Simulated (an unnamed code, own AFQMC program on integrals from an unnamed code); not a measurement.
# TiC (singlet): AFQMC on the coupled-cluster ladder at distance Ti1–C2 = 2.496 Å, def2-SVP, part 2 of 2

unnamed code, Gaussian basis, and an in-house AFQMC program on its integrals; all values are calculated; def2-SVP, frozen cores.

## (9) CCSDT(Q) on RHF

Contents of in.yaml:

```yaml
crystal:
  periodic: [false, false, false]
  atoms:
    - {symbol: Ti, position_ang: [0.000000, 0.000000, 0.000000]}
    - {symbol: C, position_ang: [0.000000, 0.000000, 2.496000]}
basis:
  gaussian: {orbitals: def2-SVP}
magnetization: {spin_polarized: false}
correlation: {method: ccsdt_q, electrons: outside_noble_gas}
```

Command:

```bash
$ dft run in.yaml --threads 1 --pin off --events-out ev --progress --plain --max-ram 1382MiB
```

Output:

```text
Functional definition: HF
  name "HF"
  cite "Fock, Z. Phys. 61, 126 (1930) doi:10.1007/BF01340294"
  parent pbe
  exchange = exact_x
  correlation = 0
850 factors; integrals over basis functions are off by at most 1.7e-7 eV
mean field evaluation 1: about -24070.0054 eV, gradient 7.3e1 eV
mean field evaluation 2: about -24070.0154 eV, gradient 7.3e1 eV
mean field evaluation 4: about -24056.7139 eV, gradient 9.2e1 eV
mean field evaluation 8: about -24088.0079 eV, gradient 5.8e1 eV
mean field evaluation 16: about -24102.9742 eV, gradient 6.8e-2 eV
mean field evaluation 32: about -24103.0237 eV, gradient 7.5e-1 eV
mean field evaluation 64: about -24099.7893 eV, gradient 3.8e-1 eV
mean field evaluation 96: about -24070.0054 eV, gradient 7.3e1 eV
mean field evaluation 128: about -24102.5716 eV, gradient 7.4e0 eV
mean field evaluation 160: about -24102.9503 eV, gradient 6.0e-2 eV
mean field evaluation 192: about -24099.9702 eV, gradient 1.4e1 eV
mean field evaluation 224: about -24102.9779 eV, gradient 1.1e0 eV
mean field evaluation 256: about -24103.0482 eV, gradient 4.1e-2 eV
mean field evaluation 288: about -24102.9850 eV, gradient 1.7e-1 eV
mean field evaluation 320: about -24102.9989 eV, gradient 1.6e-2 eV
mean field evaluation 352: about -24103.0574 eV, gradient 8.1e-2 eV
mean field evaluation 384: about -24102.9956 eV, gradient 1.5e-1 eV
mean field evaluation 416: about -24103.0234 eV, gradient 1.7e-1 eV
mean field evaluation 448: about -24103.0313 eV, gradient 7.7e-1 eV
mean field evaluation 480: about -24103.0476 eV, gradient 7.0e-1 eV
mean field evaluation 512: about -24103.0470 eV, gradient 5.1e-2 eV
mean field evaluation 544: about -24103.0587 eV, gradient 7.9e-2 eV
mean field evaluation 576: about -24102.9449 eV, gradient 1.3e0 eV
mean field evaluation 608: about -24102.9528 eV, gradient 4.2e-2 eV
mean field evaluation 640: about -24103.0484 eV, gradient 1.8e-6 eV
mean field evaluation 672: about -24102.9915 eV, gradient 1.6e0 eV
mean field evaluation 704: about -24100.5760 eV, gradient 3.8e0 eV
mean field evaluation 736: about -24102.8919 eV, gradient 6.1e-1 eV
mean field evaluation 768: about -24102.9843 eV, gradient 1.9e-1 eV
mean field evaluation 800: about -24102.9566 eV, gradient 8.1e-2 eV
mean field evaluation 832: about -24102.9875 eV, gradient 1.9e-1 eV
mean field evaluation 864: about -24099.8391 eV, gradient 1.1e1 eV
mean field evaluation 896: about -24098.2840 eV, gradient 7.7e0 eV
mean field evaluation 928: about -24102.9818 eV, gradient 3.4e-1 eV
mean field evaluation 960: about -24102.9858 eV, gradient 1.4e-1 eV
mean field evaluation 992: about -24097.3585 eV, gradient 2.4e1 eV
mean field evaluation 1024: about -24102.9536 eV, gradient 2.4e-1 eV
mean field evaluation 1056: about -24102.9631 eV, gradient 2.5e-2 eV
mean field evaluation 1088: about -24102.9504 eV, gradient 4.2e-3 eV
mean field evaluation 1120: about -24102.4462 eV, gradient 2.1e-4 eV
mean field evaluation 1152: about -24102.9376 eV, gradient 9.9e-1 eV
mean field evaluation 1184: about -24102.6654 eV, gradient 9.5e-1 eV
mean field evaluation 1216: about -24100.3236 eV, gradient 9.9e-1 eV
mean field evaluation 1248: about -24100.3828 eV, gradient 8.1e-1 eV
mean field evaluation 1280: about -24100.2435 eV, gradient 2.6e0 eV
mean field evaluation 1312: about -24100.3315 eV, gradient 2.7e0 eV
mean field evaluation 1344: about -24100.3046 eV, gradient 1.1e0 eV
mean field evaluation 1376: about -24100.5849 eV, gradient 4.6e0 eV
mean field evaluation 1408: about -24100.3732 eV, gradient 4.7e-1 eV
mean field evaluation 1440: about -24100.2770 eV, gradient 1.5e-1 eV
mean field evaluation 1472: about -24100.3581 eV, gradient 5.6e-1 eV
mean field evaluation 1504: about -24100.3625 eV, gradient 6.5e-1 eV
mean field evaluation 1536: about -24100.3711 eV, gradient 4.6e-1 eV
mean field evaluation 1568: about -24103.0383 eV, gradient 1.1e-1 eV
mean field evaluation 1600: about -24103.0440 eV, gradient 9.1e-2 eV
mean field evaluation 1632: about -24099.9448 eV, gradient 3.2e0 eV
mean field evaluation 1664: about -24102.9520 eV, gradient 5.3e-1 eV
mean field evaluation 1696: about -24102.9360 eV, gradient 2.9e-1 eV
mean field evaluation 1728: about -24102.9632 eV, gradient 5.3e-4 eV
mean field evaluation 1760: about -24102.9628 eV, gradient 3.7e-1 eV
mean field evaluation 1792: about -24103.0089 eV, gradient 2.0e-1 eV
mean field evaluation 1824: about -24102.7467 eV, gradient 6.3e0 eV
mean field evaluation 1856: about -24098.8993 eV, gradient 5.8e-1 eV
mean field evaluation 1888: about -24102.6408 eV, gradient 3.2e0 eV
mean field evaluation 1920: about -24102.9504 eV, gradient 4.3e-3 eV
mean field evaluation 1952: about -24102.6838 eV, gradient 1.3e-1 eV
mean field evaluation 1984: about -24102.2768 eV, gradient 2.7e0 eV
mean field evaluation 2016: about -24102.7977 eV, gradient 1.0e-1 eV
mean field evaluation 2048: about -24099.2162 eV, gradient 4.7e-3 eV
mean field evaluation 2080: about -24100.0627 eV, gradient 5.8e0 eV
mean field evaluation 2112: about -24100.3065 eV, gradient 5.3e-1 eV
mean field evaluation 2144: about -24100.3518 eV, gradient 3.6e-1 eV
mean field evaluation 2176: about -24099.3103 eV, gradient 3.2e-1 eV
mean field evaluation 2208: about -24097.3096 eV, gradient 1.1e1 eV
mean field evaluation 2240: about -24100.3109 eV, gradient 3.9e0 eV
mean field evaluation 2272: about -24099.6949 eV, gradient 8.0e0 eV
mean field evaluation 2304: about -24078.6561 eV, gradient 4.1e1 eV
mean field evaluation 2336: about -24103.0303 eV, gradient 1.6e-1 eV
mean field evaluation 2368: about -24100.2934 eV, gradient 3.1e-1 eV
mean field evaluation 2400: about -24100.2783 eV, gradient 1.6e-2 eV
mean field evaluation 2432: about -24102.1051 eV, gradient 3.0e0 eV
mean field evaluation 2464: about -24101.2934 eV, gradient 8.1e-1 eV
mean field evaluation 2496: about -24100.3373 eV, gradient 3.9e-1 eV
mean field evaluation 2528: about -24100.2783 eV, gradient 4.3e-2 eV
mean field evaluation 2560: about -24098.3975 eV, gradient 2.1e0 eV
mean field evaluation 2592: about -24100.2678 eV, gradient 3.8e0 eV
mean field evaluation 2624: about -24103.0357 eV, gradient 1.2e-1 eV
mean field evaluation 2656: about -24102.9504 eV, gradient 1.1e-2 eV
mean field evaluation 2688: about -24103.0484 eV, gradient 3.0e-4 eV
mean field evaluation 2720: about -24102.3293 eV, gradient 7.3e-2 eV
mean field evaluation 2752: about -24094.6272 eV, gradient 2.5e1 eV
mean field evaluation 2784: about -24099.9476 eV, gradient 4.9e0 eV
mean field evaluation 2816: about -24099.3609 eV, gradient 1.1e-1 eV
mean field evaluation 2848: about -24087.9315 eV, gradient 2.1e1 eV
mean field evaluation 2880: about -24102.1743 eV, gradient 7.2e-1 eV
mean field evaluation 2912: about -24084.4103 eV, gradient 2.3e1 eV
mean field evaluation 2944: about -24102.8837 eV, gradient 1.4e0 eV
mean field evaluation 2976: about -24097.0971 eV, gradient 1.3e1 eV
mean field evaluation 3008: about -24099.6990 eV, gradient 6.3e-3 eV
mean field evaluation 3040: about -24100.2555 eV, gradient 2.0e0 eV
mean field evaluation 3072: about -24099.0412 eV, gradient 8.0e-2 eV
mean field evaluation 3104: about -24100.2763 eV, gradient 5.0e-2 eV
mean field -24103.05949504 eV, -885.7710988023 hartree, gradient 2.1e-6 eV, S^2 0.000000; 37 other end points of the search recorded, 0 dependent functions left out; unrestricted orbitals would lower it
[... 23 lines left out ...]
determinant -24103.05949504 eV, -885.7710988023 hartree, with singles and doubles -24108.58235025 eV, -885.9740599878 hartree
determinant -24103.04842666 eV, -885.7706920467 hartree, with singles and doubles -24108.54954149 eV, -885.9728542881 hartree
determinant -24102.99894654 eV, -885.7688736860 hartree, with singles and doubles -24108.44350710 eV, -885.9689575960 hartree
determinant -24102.97255132 eV, -885.7679036796 hartree, with singles and doubles -24108.40580715 eV, -885.9675721484 hartree
determinant -24102.96324121 eV, -885.7675615390 hartree, with singles and doubles -24108.38797891 eV, -885.9669169726 hartree
determinant -24102.96041171 eV, -885.7674575571 hartree, with singles and doubles -24108.37040449 eV, -885.9662711247 hartree
determinant -24102.95036290 eV, -885.7670882702 hartree, with singles and doubles -24108.34838247 eV, -885.9654618305 hartree
determinant -24102.93912470 eV, -885.7666752737 hartree, with singles and doubles -24108.41723566 eV, -885.9679921385 hartree
determinant -24102.79514303 eV, -885.7613840450 hartree, with singles and doubles -24108.07154182 eV, -885.9552881240 hartree
determinant -24102.68474422 eV, -885.7573269634 hartree, with singles and doubles -24108.14095620 eV, -885.9578390554 hartree
determinant -24102.44615954 eV, -885.7485591383 hartree, with singles and doubles -24107.59099114 eV, -885.9376282125 hartree
determinant -24102.32948332 eV, -885.7442713664 hartree, with singles and doubles -24106.74920013 eV, -885.9066929633 hartree
determinant -24101.18617303 eV, -885.7022554881 hartree, with singles and doubles -24105.53405176 eV, -885.8620370844 hartree
determinant -24100.27832559 eV, -885.6688927100 hartree, with singles and doubles -24106.47883740 eV, -885.8967573162 hartree
determinant -24100.27713377 eV, -885.6688489115 hartree, with singles and doubles -24106.48176786 eV, -885.8968650085 hartree
determinant -24099.69901258 eV, -885.6476033496 hartree, with singles and doubles -24106.42882412 eV, -885.8949193619 hartree
determinant -24103.05949504 eV, -885.7710988023 hartree, with singles and doubles -24109.64205550 eV, -886.0130034374 hartree
determinant -24103.04842666 eV, -885.7706920467 hartree, with singles and doubles -24109.48615537 eV, -886.0072742130 hartree
determinant -24102.99894654 eV, -885.7688736860 hartree, with no singles and doubles
determinant -24102.97255132 eV, -885.7679036796 hartree, with singles and doubles -24108.41878293 eV, -885.9680489996 hartree
determinant -24102.96324121 eV, -885.7675615390 hartree, with singles and doubles -24108.65399395 eV, -885.9766928451 hartree
determinant -24102.96041171 eV, -885.7674575571 hartree, with no singles and doubles
determinant -24102.95036290 eV, -885.7670882702 hartree, with singles and doubles -24108.62970711 eV, -885.9758003200 hartree
determinant -24102.93912470 eV, -885.7666752737 hartree, with singles and doubles -24108.79239466 eV, -885.9817789772 hartree
determinant -24102.79514303 eV, -885.7613840450 hartree, with singles and doubles -24108.59662685 eV, -885.9745846430 hartree
determinant -24102.68474422 eV, -885.7573269634 hartree, with singles and doubles -24109.76207046 eV, -886.0174139057 hartree
[... 1 line left out ...]
determinant -24101.56230843 eV, -885.7160782091 hartree, with singles and doubles -24108.99908371 eV, -885.9893746598 hartree
determinant -24101.56230843 eV, -885.7160782091 hartree, with singles and doubles -24109.78473837 eV, -886.0182469362 hartree
unrestricted determinant -24109.27683786 eV, -885.9995819367 hartree, S^2 2.9291
10 core orbitals not correlated: weight in the atoms' cores, before any rotation towards them, 1.000 or more for the frozen orbitals, at most 0.000 for the correlated occupied ones
[... 1 line left out ...]
second order -3.78846490 eV of doubles, -0.00000000 eV of singles
[... 345 lines left out ...]
the amplitudes didn't converge, or were refused; trying again from the screening CCSD amplitudes
[... 364 lines left out ...]
Error: not converged in 300 cycles: update norm 1.490e-2, energy change -6.723e-6 eV, smallest ratio of the change in the update to the step in singles and doubles: 8.9e-3
```

It took 60 s on 1 thread of Intel Xeon 6975P-C (Granite Rapids), shared host.

The run did not converge; it gives no energy for the table.

## (10) UHF

Contents of in.yaml:

```yaml
crystal:
  periodic: [false, false, false]
  atoms:
    - {symbol: Ti, position_ang: [0.000000, 0.000000, 0.000000]}
    - {symbol: C, position_ang: [0.000000, 0.000000, 2.496000]}
basis:
  gaussian: {orbitals: def2-SVP}
magnetization: {spin_polarized: true, initial_magnetization: 0}
hamiltonian: {xc: hf}
output: {orbitals: {seedname: orbitals}}
```

Same command.

Output, cut to the lines that bear on the results:

```text
Functional definition: HF
  name "HF"
  cite "Fock, Z. Phys. 61, 126 (1930) doi:10.1007/BF01340294"
  parent pbe
[...]
494 factors; integrals over basis functions are off by at most 5.3e-4 eV
[...]
mean field -24109.27679646 eV, -885.9995804150 hartree, gradient 3.5e-6 eV, S^2 2.929066; 23 other end points of the search recorded, 0 dependent functions left out
reference -24109.27679646 eV, -885.9995804150 hartree; 14, 14 occupied and 31, 31 virtual orbitals, 494 factors
Total energy: -24109.27679646 eV, -885.9995804150 hartree
```

It took 4.8 s on 1 thread of Intel Xeon 6975P-C (Granite Rapids), shared host.

From the report: ⟨S²⟩ of the determinant 2.929 (pure singlet: 0.00). The determinant is far from a pure spin state, so its energy mixes those of several spin states (harmless only where they are near-degenerate, as at dissociation).

## (11) CCSD(T) on UHF

in.yaml, as its differences from that of step 10:

```diff
@@ -8,3 +8,2 @@
 magnetization: {spin_polarized: true, initial_magnetization: 0}
-hamiltonian: {xc: hf}
-output: {orbitals: {seedname: orbitals}}
+correlation: {method: ccsd_t, electrons: outside_noble_gas, hamiltonian_folder: ham}
```

Same command.

Output, cut to the lines that bear on the results:

```text
Functional definition: HF
  name "HF"
  cite "Fock, Z. Phys. 61, 126 (1930) doi:10.1007/BF01340294"
  parent pbe
[...]
494 factors; integrals over basis functions are off by at most 5.3e-4 eV
[...]
mean field -24109.27679646 eV, -885.9995804150 hartree, gradient 2.0e-6 eV, S^2 2.929066; 50 other end points of the search recorded, 0 dependent functions left out
determinant -24109.27679646 eV, -885.9995804150 hartree, with singles and doubles -24111.97765331 eV, -886.0988350737 hartree
determinant -24109.24872857 eV, -885.9985489391 hartree, with singles and doubles -24111.95697701 eV, -886.0980752337 hartree
determinant -24109.13547396 eV, -885.9943869092 hartree, with singles and doubles -24111.87202005 eV, -886.0949531229 hartree
determinant -24109.02350116 eV, -885.9902719845 hartree, with singles and doubles -24111.83769137 eV, -886.0936915672 hartree
[...]
determinant -24107.39916587 eV, -885.9305787637 hartree, with singles and doubles -24111.58858286 eV, -886.0845369985 hartree
determinant -24107.39916560 eV, -885.9305787538 hartree, with singles and doubles -24111.58866974 eV, -886.0845401912 hartree
determinant -24103.05945645 eV, -885.7710973840 hartree, with singles and doubles -24108.57325351 eV, -885.9737256888 hartree
10 core orbitals not correlated: weight in the atoms' cores, before any rotation towards them, 0.999 or more for the frozen orbitals, at most 0.000 for the correlated occupied ones
reference -24109.27679646 eV, -885.9995804150 hartree; 4, 4 occupied and 31, 31 virtual orbitals, 494 factors
second order -2.11808507 eV of doubles, -0.00000000 eV of singles
cycle   1  -2.71270869 eV  change    3.9e-8 eV  update   8.1e-6
[...]
cycle   7  -2.71269678 eV  change    1.8e-6 eV  update   2.8e-6
perturbative correction -0.09237170 eV, -0.0033945975 hartree
Total energy: -24112.08186494 eV, -886.1026647804 hartree
```

Wall time 27 s (1 thread of Intel Xeon 6975P-C (Granite Rapids), shared host).

From the report: ⟨S²⟩ of the determinant 2.929 (pure singlet: 0.00); correlation -2.8051 eV; T1 0.036; largest double amplitude 0.07. The determinant is far from a pure spin state, so its energy mixes those of several spin states (harmless only where they are near-degenerate, as at dissociation).

This run also writes the integrals to the folder ham.

## (12) CCSDT(Q) on UHF

in.yaml, as its differences from that of step 11:

```diff
@@ -8,2 +8,2 @@
 magnetization: {spin_polarized: true, initial_magnetization: 0}
-correlation: {method: ccsd_t, electrons: outside_noble_gas, hamiltonian_folder: ham}
+correlation: {method: ccsdt_q, electrons: outside_noble_gas}
```

Same command.

Output, cut to the lines that bear on the results:

```text
Functional definition: HF
  name "HF"
  cite "Fock, Z. Phys. 61, 126 (1930) doi:10.1007/BF01340294"
  parent pbe
[...]
850 factors; integrals over basis functions are off by at most 1.7e-7 eV
[...]
mean field -24109.27683786 eV, -885.9995819367 hartree, gradient 2.3e-6 eV, S^2 2.929065; 49 other end points of the search recorded, 0 dependent functions left out
determinant -24109.27683786 eV, -885.9995819367 hartree, with singles and doubles -24111.97773062 eV, -886.0988379149 hartree
determinant -24109.24877018 eV, -885.9985504682 hartree, with singles and doubles -24111.95705462 eV, -886.0980780860 hartree
determinant -24109.13551574 eV, -885.9943884446 hartree, with singles and doubles -24111.87210140 eV, -886.0949561125 hartree
determinant -24109.02354171 eV, -885.9902734749 hartree, with singles and doubles -24111.83776672 eV, -886.0936943364 hartree
[...]
determinant -24107.39921509 eV, -885.9305805724 hartree, with singles and doubles -24111.58869055 eV, -886.0845409557 hartree
determinant -24107.39921481 eV, -885.9305805621 hartree, with singles and doubles -24111.58877402 eV, -886.0845440235 hartree
determinant -24103.05949504 eV, -885.7710988023 hartree, with singles and doubles -24108.57338375 eV, -885.9737304750 hartree
10 core orbitals not correlated: weight in the atoms' cores, before any rotation towards them, 0.999 or more for the frozen orbitals, at most 0.000 for the correlated occupied ones
reference -24109.27683786 eV, -885.9995819367 hartree; 4, 4 occupied and 31, 31 virtual orbitals, 850 factors
second order -2.11810651 eV of doubles, -0.00000000 eV of singles
cycle   1  -2.48168679 eV  change   -3.6e-1 eV  update   6.2e-2
[...]
cycle  11  -2.86152143 eV  change   -2.2e-7 eV  update   2.7e-7
perturbative correction -0.01162594 eV, -0.0004272454 hartree
Total energy: -24112.14998523 eV, -886.1051681549 hartree
```

Wall time 64 s (1 thread of Intel Xeon 6975P-C (Granite Rapids), shared host); peak memory 0.33 GiB.

From the report: ⟨S²⟩ of the determinant 2.929 (pure singlet: 0.00); correlation -2.8731 eV; T1 0.050; largest double amplitude 0.14. The determinant is far from a pure spin state, so its energy mixes those of several spin states (harmless only where they are near-degenerate, as at dissociation).

## (13) Phaseless AFQMC, CISD trial on UHF

It reads the integrals that the CCSD(T) run on this determinant wrote.

Command:

```bash
$ afqmc ham --method phaseless --trial cisd --walkers 60 --populations 1 --least-time 40 --time-step 0.005 --steps-per-block 50 --equilibration-blocks 40 --max-blocks 300 --target-error 0.00068 --factor-cut 1e-05 --start spin_pure --seed 826 --release-times 0.24,0.6,1.2,2,3,4.2 --release-step 0.04 --release-every 4 --taylor-order 6
```

Output:

```text
orbitals 35  electrons 4 4  factors 284 of 494
reference energy -885.99958042 Eh
CCSD correlation -0.09968939 Eh in 36 cycles, weight of the determinant in the CISD state 0.9086
energy of the start -886.080875 Eh
 block  time / (1/Eh)  mean weight  energy / Eh
     1     0.250  1.0010  -886.090699
     2     0.500  1.0003  -886.096028
     3     0.750  0.9988  -886.099384
     4     1.000  1.0004  -886.103332
     5     1.250  1.0012  -886.103070
     6     1.500  1.0014  -886.105403
     7     1.750  0.9995  -886.107688
     8     2.000  1.0001  -886.104059
     9     2.250  1.0015  -886.106501
    10     2.500  1.0005  -886.108034
    13     3.250  0.9999  -886.110865
    19     4.750  1.0010  -886.110203
    25     6.250  1.0017  -886.109347
    31     7.750  1.0002  -886.104104
    37     9.250  0.9988  -886.107298
    43    10.750  0.9998  -886.113246
    49    12.250  0.9991  -886.104135
    55    13.750  0.9983  -886.104927
    61    15.250  1.0012  -886.103688
    67    16.750  1.0002  -886.103406
    73    18.250  1.0018  -886.104908
    79    19.750  0.9994  -886.103570
    85    21.250  1.0021  -886.108562
    91    22.750  1.0012  -886.115222
    97    24.250  1.0026  -886.112158
   103    25.750  0.9974  -886.110126
   109    27.250  0.9999  -886.108840
   115    28.750  0.9989  -886.102847
   121    30.250  0.9987  -886.101256
   127    31.750  0.9968  -886.110954
   133    33.250  0.9997  -886.099211
   139    34.750  0.9973  -886.111719
   145    36.250  1.0003  -886.101396
   151    37.750  1.0009  -886.098137
   157    39.250  0.9990  -886.100300
   163    40.750  1.0020  -886.107209
   169    42.250  0.9984  -886.108442
   175    43.750  1.0012  -886.120096
   181    45.250  1.0007  -886.110785
   187    46.750  1.0031  -886.103267
   193    48.250  0.9993  -886.105115
   199    49.750  0.9940  -886.108097
   205    51.250  0.9991  -886.100881
   211    52.750  0.9999  -886.092091
   217    54.250  1.0012  -886.105032
   223    55.750  1.0006  -886.103493
   229    57.250  1.0025  -886.107297
   235    58.750  0.9999  -886.109243
blocks merged  error / Eh  count
     1  0.000341  200
     2  0.000442  100
     4  0.000558  50
     8  0.000644  25
    16  0.000777  12
released: time / (1/Eh)  energy / Eh  error  mean overlap
  0.24  -886.107707  0.000863  0.9915
  0.60  -886.107873  0.000791  0.9917
  1.20  -886.109913  0.001344  1.0043
  2.00  -886.107507  0.001594  1.0364
  3.00  -886.108316  0.002160  0.9961
  4.20  -886.113783  0.005026  0.9442
energy -886.105585 +/- 0.000644 Eh
```

Energy -24112.1613 ± 0.0175 eV. Caveats: constraint bias not in the error. The error still grows with block length (0.0152 to 0.0211 eV), so the bar may be too small.

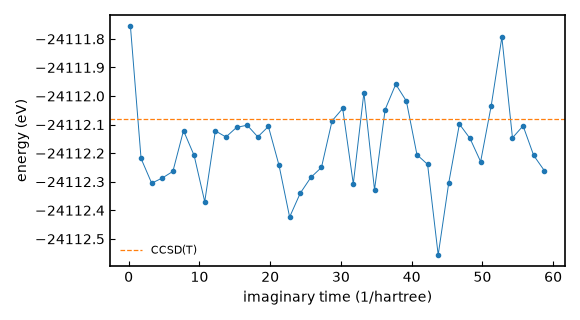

Block energies along the walk.

## (14) AFQMC on the ladder

On the UHF determinant, counted from CCSDT(Q) (a yardstick, not exact):

```tsv
level	energy (eV)	from CCSDT(Q) (kJ/mol)	statistical error (kJ/mol)
HF	-24109.2768	+277.2	
MP2	-24111.3949	+72.9	
CCSD	-24111.9895	+15.5	
CCSD(T)	-24112.0819	+6.6	
CCSDT(Q)	-24112.1500	0.0	
Phaseless AFQMC, CISD trial, step 0.005, 60 walkers	-24112.1613	-1.1	1.7
```

The functionals' totals stand on their own zeros and serve differences with other points: PBE -24132.209 eV; r2SCAN -24138.616 eV; PBE0 -24133.209 eV; B3LYP -24140.413 eV; wB97M-V -24137.991 eV; B2PLYP -24131.970 eV.

## (15) What came out

This closing draws on all 2 parts.

| quantity | value |
| --- | --- |
| CCSD(T) on UHF from CCSDT(Q) | +6.6 kJ/mol |
| Phaseless AFQMC, CISD trial on UHF from CCSDT(Q) | -1.1 ± 1.7 kJ/mol |

In words: On UHF the phaseless walk with the CISD trial lies -1.1 kJ/mol from CCSDT(Q), within three error bars. Error bars are statistical and leave out the constraint, the time step and what remains of the start.
